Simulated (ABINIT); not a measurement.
# BP (P6_3mc): G0W0 in ABINIT against the plane-wave cutoff

How does the gap of BP (P6_3mc) converge in the plane-wave cutoff?

Main program and level: ABINIT 10.8.3; LDA and many-body steps on it, plane waves.

### Step 1. The structure

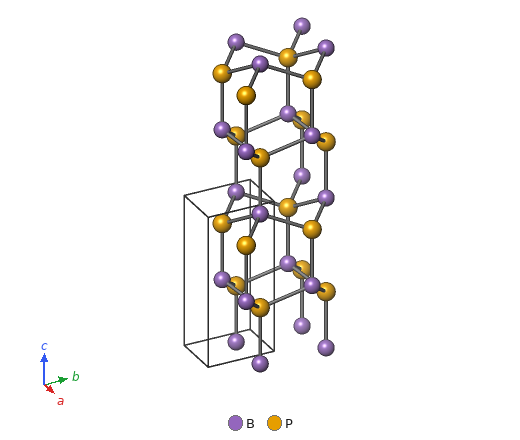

Start, viewed slightly off an axis; boron purple, phosphorus orange. 2×2×2 cells are drawn. Some periodic images of atoms are drawn too.

The cell and positions are those that the Materials Project relaxed with its own functionals (PBE, PBE+U or r2SCAN), kept fixed. This is not the form that BP usually takes at ambient conditions.

### Step 2. Empty states on the mesh, 3×3×2 mesh, 121 bands

This step: ABINIT 10.8.3; DFT, LDA, plane waves, norm-conserving pseudopotentials.

The sums over transitions need many empty states on a uniform mesh; this step solves for them.

run.abi

```
acell 3*1.0 Angstrom
rprim 
  3.188315636131 0.000000000018 0.000000000000
  -1.594157818081 2.761162336164 0.000000000000
  0.000000000000 0.000000000000 5.290073530000
ntypat 2
znucl 5 15
natom 4
typat 1 1 2 2
xred 
  0.666666666667 0.333333333333 0.500407340000
  0.333333333333 0.666666666667 0.000407340000
  0.666666666667 0.333333333333 0.874592660000
  0.333333333333 0.666666666667 0.374592660000
pp_dirpath "pseudos"
pseudos "B.upf, P.upf"
ecut 34
ngkpt 3 3 2
nshiftk 1
shiftk 0 0 0
kptopt 1
chksymbreak 0
irdden 1
istwfk *1
nband 121
prtvol 0
optdriver 6
gwr_task "HDIAGO"
paral_kgb 0
occopt 1
indata_prefix "in"
outdata_prefix "out"
tmpdata_prefix "tmp"
```

On the command line:

```
OMP_NUM_THREADS=1 mpirun -n 4 abinit run.abi > log
```

Numbers of over 12 decimals in the logs are rounded to 6 here.

What it wrote:

```text
.Version 10.8.3 of ABINIT. v10.8.2 released Aug 2026.

 Symmetries : space group P6_3 m c (#186); Bravais hP (primitive hexag.)
[... echo of the input left out ...]
== DATASET  1 ==================================================================
-   mpi_nproc: 4, omp_nthreads: 1 (-1 if OMP is not activated)

--- !DatasetInfo
iteration_state: {dtset: 1, }
dimensions: {natom: 4, nkpt: 6, mband: 121, nsppol: 1, nspinor: 1, nspden: 1, mpw: 2994, }
cutoff_energies: {ecut:  34.0, pawecutdg:  -1.0, }
[...]
Indirect band gap semiconductor
 Fundamental gap:     0.925 (eV)
   VBM:     7.603 (eV) at k: [ 0.0000E+00,  0.0000E+00,  0.0000E+00]
   CBM:     8.528 (eV) at k: [ 3.3333E-01,  3.3333E-01,  0.0000E+00]
 Direct gap:         2.730 (eV) at k: [ 0.0000E+00,  0.0000E+00,  0.0000E+00]

== END DATASET(S) ==============================================================
================================================================================

 -outvars: echo values of variables after computation  --------
           etotal      0.0000000000E+00
            nband         121
             nkpt           6
          spgroup         186
 [... the other variables as echoed above ...]

 Calculation completed.
```

Elapsed: 38 s, on 4 MPI ranks of Arm Neoverse V2, shared host; peak memory 2.1 GiB; 2.5 min of CPU time.

This step gave:

```yaml
gap: 0.9250 eV
k_of_the_valence_top: 0, 0, 0
k_of_the_conduction_bottom: 0.3333, 0.3333, 0
least_direct_gap: 2.730 eV
k_points_computed: 6
lowest_point_of_the_top_converged_band_above_the_valence_top: 79.1216 eV
```

On this mesh the gap is 0.925 eV.

The density comes from a self-consistent run that is not shown.

### Step 3. Empty states on the mesh, 3×3×2 mesh, 42 bands

Changes to run.abi since step 2:

```diff
@@ -16,3 +16,3 @@
 pseudos "B.upf, P.upf"
-ecut 34
+ecut 20
 ngkpt 3 3 2
@@ -24,3 +24,3 @@
 istwfk *1
-nband 121
+nband 42
 prtvol 0
```

What it wrote:

```text
[banner, memory and clock lines left out]
.Version 10.8.3 of ABINIT. v10.8.2 released Aug 2026.

 Symmetries : space group P6_3 m c (#186); Bravais hP (primitive hexag.)
[... echo of the input left out ...]
== DATASET  1 ==================================================================
-   mpi_nproc: 4, omp_nthreads: 1 (-1 if OMP is not activated)

--- !DatasetInfo
iteration_state: {dtset: 1, }
dimensions: {natom: 4, nkpt: 6, mband: 42, nsppol: 1, nspinor: 1, nspden: 1, mpw: 1362, }
cutoff_energies: {ecut:  20.0, pawecutdg:  -1.0, }
[...]
Integrated=    1.6000E+01

 === KS gaps after direct diagonalization ===
 Indirect band gap semiconductor
 Fundamental gap:     0.905 (eV)
   VBM:     7.635 (eV) at k: [ 0.0000E+00,  0.0000E+00,  0.0000E+00]
   CBM:     8.541 (eV) at k: [ 3.3333E-01,  3.3333E-01,  0.0000E+00]
 Direct gap:         2.717 (eV) at k: [ 0.0000E+00,  0.0000E+00,  0.0000E+00]

== END DATASET(S) ==============================================================

 -outvars: echo values of variables after computation  --------
           etotal      0.0000000000E+00
            nband          42
             nkpt           6
          spgroup         186
 [... the other variables as echoed above ...]

 Calculation completed.
```

Elapsed: 6.4 s, on 4 MPI ranks; peak memory 0.62 GiB; 25 s of CPU time.

This step gave:

```yaml
gap: 0.9054 eV
k_of_the_valence_top: 0, 0, 0
k_of_the_conduction_bottom: 0.3333, 0.3333, 0
least_direct_gap: 2.717 eV
k_points_computed: 6
lowest_point_of_the_top_converged_band_above_the_valence_top: 26.13 eV
```

On this mesh the gap is 0.905 eV.

### Step 4. Empty states on the mesh, 3×3×2 mesh, 38 bands

Changes to run.abi since step 3:

```diff
@@ -16,3 +16,3 @@
 pseudos "B.upf, P.upf"
-ecut 20
+ecut 27
 ngkpt 3 3 2
@@ -22,10 +22,10 @@
 chksymbreak 0
+iscf -2
 irdden 1
 istwfk *1
-nband 42
+nband 38
+nbdbuf 4
+tolwfr 1e-09
+nstep 60
 prtvol 0
-optdriver 6
-gwr_task "HDIAGO"
-paral_kgb 0
-occopt 1
 indata_prefix "in"
```

What it wrote:

```text
.Version 10.8.3 of ABINIT. v10.8.2 released Aug 2026.

 Symmetries : space group P6_3 m c (#186); Bravais hP (primitive hexag.)
[... echo of the input left out ...]
== DATASET  1 ==================================================================
-   mpi_nproc: 4, omp_nthreads: 1 (-1 if OMP is not activated)

--- !DatasetInfo
iteration_state: {dtset: 1, }
dimensions: {natom: 4, nkpt: 6, mband: 38, nsppol: 1, nspinor: 1, nspden: 1, mpw: 2118, }
cutoff_energies: {ecut:  27.0, pawecutdg:  -1.0, }
[...]
0.62016    0.65184    0.71031    0.73568    0.74809    0.74809    0.81321    0.89329
   0.92267    0.92267    1.10201    1.10201    1.12415    1.15294    1.15294    1.27106
   1.27106    1.28871    1.30056    1.43754    1.47626    1.49609
 prteigrs : prtvol=0 or 1, do not print more k-points.

== END DATASET(S) ==============================================================
================================================================================

 -outvars: echo values of variables after computation  --------
            nband          38
             nkpt           6
          spgroup         186
 [... the other variables as echoed above ...]

 Calculation completed.
```

Wall time 4.6 s (4 MPI ranks); peak memory 0.24 GiB; 18 s of CPU time.

Numbers from this step:

```
gap                                                           : 0.9206 eV
k of the valence top                                          : 0, 0, 0
k of the conduction bottom                                    : 0.3333, 0.3333, 0
least direct gap                                              : 2.727 eV
k points computed                                             : 6
lowest point of the top converged band, above the valence top : 26.14 eV
```

On this mesh the gap is 0.921 eV.

### Step 5. Empty states on the mesh, 3×3×2 mesh, 38 bands

Changes to run.abi since step 4:

```diff
@@ -16,3 +16,3 @@
 pseudos "B.upf, P.upf"
-ecut 27
+ecut 42
 ngkpt 3 3 2
```

What it wrote:

```text
.Version 10.8.3 of ABINIT. v10.8.2 released Aug 2026.

 Symmetries : space group P6_3 m c (#186); Bravais hP (primitive hexag.)
[... echo of the input left out ...]
== DATASET  1 ==================================================================
-   mpi_nproc: 4, omp_nthreads: 1 (-1 if OMP is not activated)

--- !DatasetInfo
iteration_state: {dtset: 1, }
dimensions: {natom: 4, nkpt: 6, mband: 38, nsppol: 1, nspinor: 1, nspden: 1, mpw: 4101, }
cutoff_energies: {ecut:  42.0, pawecutdg:  -1.0, }
[...]
0.62010    0.65184    0.70977    0.73560    0.74803    0.74803    0.81315    0.89307
   0.92227    0.92227    1.10140    1.10140    1.12411    1.15292    1.15292    1.27099
   1.27099    1.28844    1.29957    1.43747    1.47559    1.49710
 prteigrs : prtvol=0 or 1, do not print more k-points.

== END DATASET(S) ==============================================================
================================================================================

 -outvars: echo values of variables after computation  --------
            nband          38
             nkpt           6
          spgroup         186
 [... the other variables as echoed above ...]

 Calculation completed.
```

Elapsed: 7.3 s, on 4 MPI ranks; peak memory 0.27 GiB.

This step gave:

```yaml
gap: 0.9255 eV
k_of_the_valence_top: 0, 0, 0
k_of_the_conduction_bottom: 0.3333, 0.3333, 0
least_direct_gap: 2.730 eV
k_points_computed: 6
lowest_point_of_the_top_converged_band_above_the_valence_top: 26.14 eV
```

On this mesh the gap is 0.925 eV.

### Step 6. Screening, 3×3×2 mesh, 34 bands, screening to 106.1 eV

The RPA dielectric matrix is built and inverted for each q.

This step: RPA screening on LDA, plane waves, norm-conserving pseudopotentials.

Changes to run.abi since step 5:

```diff
@@ -16,3 +16,3 @@
 pseudos "B.upf, P.upf"
-ecut 42
+ecut 20
 ngkpt 3 3 2
@@ -22,10 +22,11 @@
 chksymbreak 0
-iscf -2
-irdden 1
 istwfk *1
-nband 38
-nbdbuf 4
-tolwfr 1e-09
-nstep 60
-prtvol 0
+occopt 1
+irdwfk 1
+optdriver 3
+nband 34
+ecuteps 3.9
+inclvkb 2
+awtr 1
+symchi 1
 indata_prefix "in"
```

What it wrote:

```text
.Version 10.8.3 of ABINIT. v10.8.2 released Aug 2026.

 Symmetries : space group P6_3 m c (#186); Bravais hP (primitive hexag.)
[... echo of the input left out ...]
== DATASET  1 ==================================================================
-   mpi_nproc: 4, omp_nthreads: 1 (-1 if OMP is not activated)

--- !DatasetInfo
iteration_state: {dtset: 1, }
dimensions: {natom: 4, nkpt: 6, mband: 34, nsppol: 1, nspinor: 1, nspden: 1, mpw: 1362, }
cutoff_energies: {ecut:  20.0, pawecutdg:  -1.0, }
electrons: {nelect:   1.60000000E+01, charge:   0.00000000E+00, occopt:   1.00000000E+00, tsmear:   1.00000000E-02, }

 SCREENING: Calculation of the susceptibility and dielectric matrices

 Based on a program developped by R.W. Godby, V. Olevano, G. Onida, and L. Reining.
 Incorporated in ABINIT by V. Olevano, G.-M. Rignanese, and M. Torrent.
.Using double precision arithmetic ; gwpc =  8

[... cell and pseudopotentials left out ...]
--------------------------------------------------------------------------------

 ==== K-mesh for the wavefunctions ====
 Number of points in the irreducible wedge :     6
[... list of points left out ...]
 Together with 12 symmetry operations and time-reversal symmetry
 yields    18 points in the full Brillouin Zone.

 ==== Q-mesh for the screening function ====
 Number of points in the irreducible wedge :     6
[... list of points left out ...]
 Together with 12 symmetry operations and time-reversal symmetry
 yields    18 points in the full Brillouin Zone.

 setmesh: FFT mesh size selected  =    15x   15x   30
          total number of points  =         6750

 vcoul_init : cutoff-mode = AUXILIARY_FUNCTION
 q-points for optical limit:   1
     1)      0.000010    0.000020    0.000030

- screening: taking advantage of time-reversal symmetry
- Maximum band index for partially occupied states nbvw = 8
- Remaining bands to be divided among processors   nbcw = 26
- Number of bands treated by each node ~6

 Number of electrons calculated from density =   16.0000; Expected =   16.0000
 average of density, n =  0.050911
 r_s =    1.6738
 omega_plasma =   21.7651 [eV]

 calculating chi0 at frequencies [eV] :
  1    0.000000E+00    0.000000E+00
  2    0.000000E+00    2.176506E+01

--------------------------------------------------------------------------------
  q-point number  1        q = ( 0.000000, 0.000000, 0.000000) [r.l.u.]
--------------------------------------------------------------------------------
[... chi0 elements left out ...]
 For q-point:  0.000010 0.000020 0.000030
  dielectric constant =  13.0017
  dielectric constant without local fields =  14.4017

  Average fulfillment of the sum rule on Im[epsilon] for q-point    1 :     52.62  [%]
[... wings left out ...]
  q-point number  2        q = ( 0.333333, 0.000000, 0.000000) [r.l.u.]
--------------------------------------------------------------------------------
[... chi0 elements left out ...]
  Average fulfillment of the sum rule on Im[epsilon] for q-point    2 :     64.08  [%]

 [... 4 further q-points ...]
```

The job ended after 2.5 s (4 MPI ranks; peak memory 0.07 GiB; 9.1 s of CPU time).

Numbers from this step:

```yaml
eps_infinity_with_local_fields_on_this_mesh_along_the_program_s_q_direction: 13.00
the_same_without_local_fields: 14.40
plasma_frequency: 21.77 eV
plane_waves_in_the_screening_matrix: 123
```

Local fields lower ε∞ by 10 %. On a Γ-centred mesh this coarse the value itself is usually too large, while a short band sum pulls it down.

### Step 7. 20 Ha

This step: G0W0 on LDA, plane waves, norm-conserving pseudopotentials.

Changes to run.abi since step 6:

```diff
@@ -25,8 +25,17 @@
 irdwfk 1
-optdriver 3
+optdriver 4
 nband 34
+gwcalctyp 0
+ecutsigx 20
+symsigma 1
+nkptgw 2
+kptgw 
+  0.0000000000 0.0000000000 0.0000000000
+  0.3333333333 0.3333333333 0.0000000000
+bdgw 
+  7 10
+  6 11
 ecuteps 3.9
-inclvkb 2
-awtr 1
-symchi 1
+irdscr 1
+ppmodel 1
 indata_prefix "in"
```

What it wrote:

```text
.Version 10.8.3 of ABINIT. v10.8.2 released Aug 2026.

 Symmetries : space group P6_3 m c (#186); Bravais hP (primitive hexag.)
[... echo of the input left out ...]
== DATASET  1 ==================================================================
-   mpi_nproc: 4, omp_nthreads: 1 (-1 if OMP is not activated)

--- !DatasetInfo
iteration_state: {dtset: 1, }
dimensions: {natom: 4, nkpt: 6, mband: 34, nsppol: 1, nspinor: 1, nspden: 1, mpw: 1362, }
cutoff_energies: {ecut:  20.0, pawecutdg:  -1.0, }
electrons: {nelect:   1.60000000E+01, charge:   0.00000000E+00, occopt:   1.00000000E+00, tsmear:   1.00000000E-02, }

 SIGMA: Calculation of the GW corrections

 Based on a program developped by R.W. Godby, V. Olevano, G. Onida, and L. Reining.
 Incorporated in ABINIT by V. Olevano, G.-M. Rignanese, and M. Torrent.
.Using double precision arithmetic ; gwpc =  8

[... cell and pseudopotentials left out ...]
--------------------------------------------------------------------------------

 ==== K-mesh for the wavefunctions ====
 Number of points in the irreducible wedge :     6
[... list of points left out ...]
 Together with 12 symmetry operations and time-reversal symmetry
 yields    18 points in the full Brillouin Zone.

 ==== Q-mesh for screening function ====
 Number of points in the irreducible wedge :     6
[... list of points left out ...]
 Together with 12 symmetry operations and time-reversal symmetry
 yields    18 points in the full Brillouin Zone.

 vcoul_init : cutoff-mode = AUXILIARY_FUNCTION
 q-points for optical limit:   1
     1)      0.000010    0.000020    0.000030
 setmesh: FFT mesh size selected  =    27x   27x   48
          total number of points  =        34992

 Number of electrons calculated from density =   16.0000; Expected =   16.0000
 average of density, n =  0.050911
 r_s =    1.6738
 omega_plasma =   21.7651 [eV]

 === KS Band Gaps ===
  >>>> For spin  1
   Minimum direct gap =   2.7170 [eV], located at k-point      :   0.0000  0.0000  0.0000
   Fundamental gap    =   0.9054 [eV], Top of valence bands at :   0.0000  0.0000  0.0000
                                       Bottom of conduction at :   0.3333  0.3333  0.0000
 SIGMA fundamental parameters:
 PLASMON POLE MODEL  1
 number of plane-waves for SigmaX                 1317
 number of plane-waves for SigmaC and W            123
 number of plane-waves for wavefunctions          1317
 number of bands                                    34
 number of independent spin polarizations            1
 number of spinorial components                      1
 number of k-points in IBZ                           6
 number of q-points in IBZ                           6
 number of symmetry operations                      12
 number of k-points in BZ                           18
 number of q-points in BZ                           18
 number of frequencies for dSigma/dE                 9
 frequency step for dSigma/dE [eV]                0.25
 number of omega for Sigma on real axis              0
 max omega for Sigma on real axis  [eV]           0.00
 zcut for avoiding poles [eV]                     0.10

 EPSILON^-1 parameters (SCR file):
 dimension of the eps^-1 matrix on file            123
 dimension of the eps^-1 matrix used               123
 number of plane-waves for wavefunctions          1317
 number of bands                                    34
 number of q-points in IBZ                           6
 number of frequencies                               2
 number of real frequencies                          1
 number of imag frequencies                          1

 matrix elements of self-energy operator (all in [eV])

 Perturbative Calculation

--- !SelfEnergy_ee
iteration_state: {dtset: 1, }
kpoint     : [   0.000,    0.000,    0.000, ]
spin       : 1
KS_gap     :    2.717
QP_gap     :    3.559
Delta_QP_KS:    0.842
data: !SigmaeeData |
     Band     E0 <VxcDFT>   SigX SigC(E0)      Z dSigC/dE  Sig(E)    E-E0       E
        7   7.635 -13.383 -15.358   2.333   0.801  -0.249 -13.096   0.287   7.922
        8   7.635 -13.383 -15.358   2.333   0.801  -0.249 -13.096   0.287   7.922
        9  10.352 -11.836  -6.796  -3.639   0.805  -0.242 -10.708   1.129  11.481
       10  10.352 -11.836  -6.796  -3.639   0.805  -0.242 -10.708   1.129  11.481

--- !SelfEnergy_ee
iteration_state: {dtset: 1, }
kpoint     : [   0.333,    0.333,    0.000, ]
spin       : 1
KS_gap     :    5.736
QP_gap     :    6.692
Delta_QP_KS:    0.956
data: !SigmaeeData |
     Band     E0 <VxcDFT>   SigX SigC(E0)      Z dSigC/dE  Sig(E)    E-E0       E
        6   2.593 -12.129 -15.348   3.266   0.780  -0.282 -12.092   0.036   2.629
        7   2.593 -12.129 -15.348   3.266   0.780  -0.282 -12.092   0.036   2.629
        8   2.805 -12.127 -15.320   3.207   0.784  -0.276 -12.116   0.010   2.816
        9   8.541 -10.274  -5.701  -3.396   0.821  -0.217  -9.308   0.967   9.508
       10  14.921 -12.457  -5.824  -4.809   0.782  -0.278 -11.029   1.428  16.348
       11  14.921 -12.457  -5.824  -4.809   0.782  -0.278 -11.029   1.428  16.348

== END DATASET(S) ==============================================================
================================================================================

 -outvars: echo values of variables after computation  --------
           etotal      0.0000000000E+00
            nband          34
             nkpt           6
          spgroup         186
 [... the other variables as echoed above ...]

 Calculation completed.
```

Elapsed: 2.4 s, on 4 MPI ranks; peak memory 0.09 GiB.

Numbers from this step:

```
G0W0 gap on the points computed              : 1.586 eV
starting gap on the mesh                     : 0.9054 eV
k of the valence top                         : 0, 0, 0
k of the conduction bottom                   : 0.3333, 0.3333, 0
Z at the valence top                         : 0.801
Z at the conduction bottom                   : 0.821
least direct G0W0 gap on the computed points : 3.559 eV
```

(Part 1 of 2 ends here.)

[Paths, hosts, dates, memory and timing lines, banners, echoed tables and standing remarks are left out of the program output.]

[Logs are printed without paths, hosts, clocks, repeated set-up lines and the standing remarks that a program may print on its own settings, such as how far it seeks lower states.]

[Runs of the session that timed out or met a known fault of the program may be left out.]

[Hosts, paths, dates, database ids (printed as entryN), source tags and the programs' standing remarks are cut or masked in the printed files.]

[G0W0 gaps are taken among the corrected bands and points alone; a level outside them can change the order at an edge.]

[Where the unnamed code stands beside ABINIT at settings called matched, ABINIT's density can come from a denser mesh and the files from another edition; pairs whose starting gaps differed by over 0.03 eV were left out, so agreement reads better than it is.]
